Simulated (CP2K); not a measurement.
# C3H8 (propane) at PM6

What is the vertical ionisation energy of C3H8 (propane) at PM6? 

The results are computed with CP2K 2026.2.

1 further run of the same task is left out (it didn't finish).

**The experiment to reproduce.**

From NIST CCCBDB, for the gas: dipole moment 0.08 D.

The runs below are set against these values where they give the same quantity.

## Step 1: The molecule

C3H8 has 11 atoms, charge 0, and is taken as a singlet. As SMILES, `CCC`. The shape is that of a PBE0-D4/def2-TZVP optimisation.

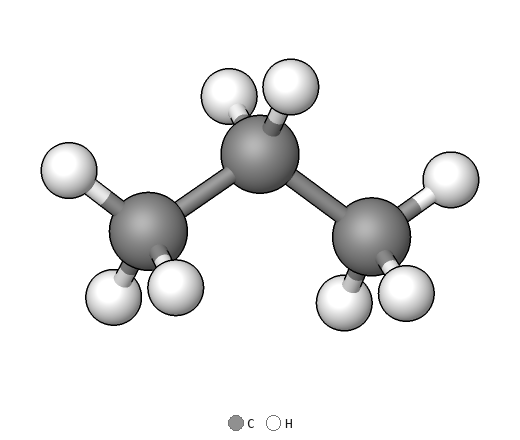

Viewed from a chosen angle; carbon grey, hydrogen white.

## Step 2: A single-point energy at PM6

job.inp

```
&GLOBAL
 PROJECT_NAME job
 RUN_TYPE ENERGY
 PRINT_LEVEL MEDIUM
&END GLOBAL

&FORCE_EVAL
 METHOD QS
 &DFT
  CHARGE 0
  MULTIPLICITY 1
  # Quickstep
  &QS
   METHOD PM6
   EPS_DEFAULT 1.0E-10
   &SE
    &COULOMB
     CUTOFF [angstrom] 50
     RC_RANGE [angstrom] 0
    &END COULOMB
    &EXCHANGE
     CUTOFF [angstrom] 50
     RC_RANGE [angstrom] 0
    &END EXCHANGE
   &END SE
  &END QS
  &POISSON
   PERIODIC NONE
   POISSON_SOLVER ANALYTIC
  &END POISSON
  &SCF
   SCF_GUESS ATOMIC
   EPS_SCF 1.0E-06
   MAX_SCF 80
   ADDED_MOS 4
   &DIAGONALIZATION
    ALGORITHM STANDARD
   &END DIAGONALIZATION
   &MIXING
    METHOD DIRECT_P_MIXING
    ALPHA 0.4
   &END MIXING
  &END SCF
  # extra output
  &PRINT
   &MOMENTS
    PERIODIC F
    REFERENCE COM
    MAX_MOMENT 1
   &END MOMENTS
   &MO ON
    ENERGIES T
    OCCUPATION_NUMBERS T
    NDIGITS 6
    &EACH
     QS_SCF 0
    &END EACH
    ADD_LAST NUMERIC
   &END MO
   &HIRSHFELD OFF
   &END HIRSHFELD
  &END PRINT
 &END DFT
 # atoms, cell and kinds
 &SUBSYS
  &CELL
   ABC [angstrom] 15.3 15.2 14.6
   PERIODIC NONE
  &END CELL
  &COORD
   C     -0.832500     0.724300    -0.658500
   C     -0.124000     0.185100     0.572600
   C      0.924300    -0.861400     0.234500
   H     -1.340400    -0.077400    -1.202300
   H     -0.122300     1.189000    -1.348600
   H     -1.581700     1.475200    -0.396800
   H      0.347000     1.012100     1.114700
   H     -0.861000    -0.244700     1.259400
   H      1.423000    -1.237800     1.130800
   H      1.692700    -0.448800    -0.425700
   H      0.475000    -1.715700    -0.280200
  &END COORD
  &TOPOLOGY
   &CENTER_COORDINATES
   &END CENTER_COORDINATES
  &END TOPOLOGY
 &END SUBSYS
&END FORCE_EVAL
```

Launch:

```sh
$ OMP_NUM_THREADS=1 cp2k.psmp -i job.inp -o job.out
```

Standard output:

```text
CP2K| version string:                                       CP2K version 2026.2
[...]
 GLOBAL| Method name                                                        CP2K
[...]
 GLOBAL| Run type                                                         ENERGY
[...]
                             - Atoms:                                         11
[...]
                             - Spherical basis functions:                     20
[...]
 Number of electrons:                                                         20
[...]
     1 P_Mix/Diag. 0.40E+00    0.0     0.70573913       -11.2342319367 -1.12E+01
[...]
    15 DIIS/Diag.  0.87E-07    0.0     0.00000014       -17.5214955283 -1.89E-12
  *** SCF run converged in    15 steps ***
  Core-core repulsion energy [eV]:                           1184.86301795288591
  Core Hamiltonian energy [eV]:                              -751.99084812986735
  Two-electron integral energy [eV]:                        -1819.31262076914572
  Electronic energy [eV]:                                   -1661.64715851444021
  Total energy [eV]:                                         -476.78414056155430
  Atomic reference energy [eV]:                               475.88672859959433
  Heat of formation [kcal/mol]:                               -20.69481311334180
[...]
 SE_DIPOLE| Moment [Debye]         -0.01522624       0.02250839       0.06998905
 SE_DIPOLE| Derivative [a.u.]       0.00000000       0.00000000       0.00000000
 ENERGY| Total FORCE_EVAL ( QS ) energy [hartree]            -17.521495528301777
[...]
```

It took 0.99 s on 1 thread of Intel Xeon Platinum 8259CL at 2.50GHz (Skylake/Cascade Lake), shared host; peak memory 0.19 GiB.

## Step 3: The doublet cation at the same level

qs.inp

```
&GLOBAL
  PROJECT qs
  RUN_TYPE ENERGY
  PRINT_LEVEL MEDIUM
&END GLOBAL

&FORCE_EVAL
  METHOD QUICKSTEP
  &DFT
    CHARGE 1
    MULTIPLICITY 2
    SPIN_POLARIZED T
    &QS
      METHOD PM6
      EPS_DEFAULT 1.0E-10
      &SE
        &COULOMB
          CUTOFF [angstrom] 50
          RC_RANGE [angstrom] 0
        &END COULOMB
        &EXCHANGE
          CUTOFF [angstrom] 50
          RC_RANGE [angstrom] 0
        &END EXCHANGE
      &END SE
    &END QS
    &POISSON
      PERIODIC NONE
      POISSON_SOLVER ANALYTIC
    &END POISSON
    &SCF
      SCF_GUESS ATOMIC
      EPS_SCF 1.0E-06
      MAX_SCF 80
      ADDED_MOS 4
      &DIAGONALIZATION
        ALGORITHM STANDARD
      &END DIAGONALIZATION
      &MIXING
        METHOD DIRECT_P_MIXING
        ALPHA 0.4
      &END MIXING
    &END SCF
    &PRINT
      &MOMENTS
        PERIODIC F
        REFERENCE COM
        MAX_MOMENT 1
      &END MOMENTS
      &MO ON
        ENERGIES T
        OCCUPATION_NUMBERS T
        NDIGITS 6
        &EACH
          QS_SCF 0
        &END EACH
        ADD_LAST NUMERIC
      &END MO
      &HIRSHFELD OFF
      &END HIRSHFELD
    &END PRINT
  &END DFT
  &SUBSYS
    &CELL
      ABC 15.3 15.2 14.6
      PERIODIC NONE
    &END CELL
    &COORD
      C     -0.832500     0.724300    -0.658500
      C     -0.124000     0.185100     0.572600
      C      0.924300    -0.861400     0.234500
      H     -1.340400    -0.077400    -1.202300
      H     -0.122300     1.189000    -1.348600
      H     -1.581700     1.475200    -0.396800
      H      0.347000     1.012100     1.114700
      H     -0.861000    -0.244700     1.259400
      H      1.423000    -1.237800     1.130800
      H      1.692700    -0.448800    -0.425700
      H      0.475000    -1.715700    -0.280200
    &END COORD
    &TOPOLOGY
      &CENTER_COORDINATES
      &END CENTER_COORDINATES
    &END TOPOLOGY
  &END SUBSYS
&END FORCE_EVAL
```

Launch:

```sh
$ OMP_NUM_THREADS=1 cp2k.psmp -i qs.inp > qs.out 2>&1
```

Standard output:

```text
CP2K| version string:                                       CP2K version 2026.2
[...]
 GLOBAL| Method name                                                        CP2K
[...]
 GLOBAL| Run type                                                         ENERGY
[...]
                             - Atoms:                                         11
[...]
                             - Spherical basis functions:                     20
[...]
 Number of electrons:                                                         10
[...]
     1 P_Mix/Diag. 0.40E+00    0.0     0.34378072       -10.8823478270 -1.09E+01
[...]
    14 DIIS/Diag.  0.26E-06    0.0     0.00000054       -17.1135586568 -1.56E-10
  *** SCF run converged in    14 steps ***
  Core-core repulsion energy [eV]:                           1184.86301795288591
  Core Hamiltonian energy [eV]:                              -736.44904643717996
  Two-electron integral energy [eV]:                        -1828.19517055520146
  Electronic energy [eV]:                                   -1650.54663171478069
  Total energy [eV]:                                         -465.68361376189483
  Atomic reference energy [eV]:                               475.88672859959433
  Heat of formation [kcal/mol]:                               235.28943639106723
[...]
 SE_DIPOLE| Moment [Debye]          0.19011259      -0.28422844      -0.88031515
 SE_DIPOLE| Derivative [a.u.]       0.00000000       0.00000000       0.00000000
 ENERGY| Total FORCE_EVAL ( QS ) energy [hartree]            -17.113558656800663
[...]
```

Run time: 1 s. Hardware: 1 thread of Intel Xeon Platinum 8259CL at 2.50GHz (Skylake/Cascade Lake), shared host; peak memory 0.19 GiB.

## Step 4: Summary of results

Level: PM6.

| quantity | value |
| --- | --- |
| singlet C3H8: total energy | -17.52150 Eh |
| singlet C3H8: dipole moment | 0.08 D |
| singlet C3H8: HOMO energy | -11.36 eV |
| singlet C3H8: LUMO energy | 4.44 eV |
| singlet C3H8: HOMO–LUMO gap | 15.80 eV |
| singlet C3H8: heat of formation | -20.7 kcal/mol |
| doublet cation: total energy | -17.11356 Eh |
| doublet cation: HOMO energy (highest over α and β) | -18.42 eV |
| doublet cation: LUMO energy (lowest over α and β) | -10.84 eV |
| doublet cation: heat of formation | 235.3 kcal/mol |
| vertical ionisation energy (to the doublet cation) | 11.101 eV |

Removing an electron at fixed nuclei costs 11.10 eV (256 kcal/mol). Experiment gives 0.08 D for the dipole moment (NIST CCCBDB), so the computed value is within 0.01 D.
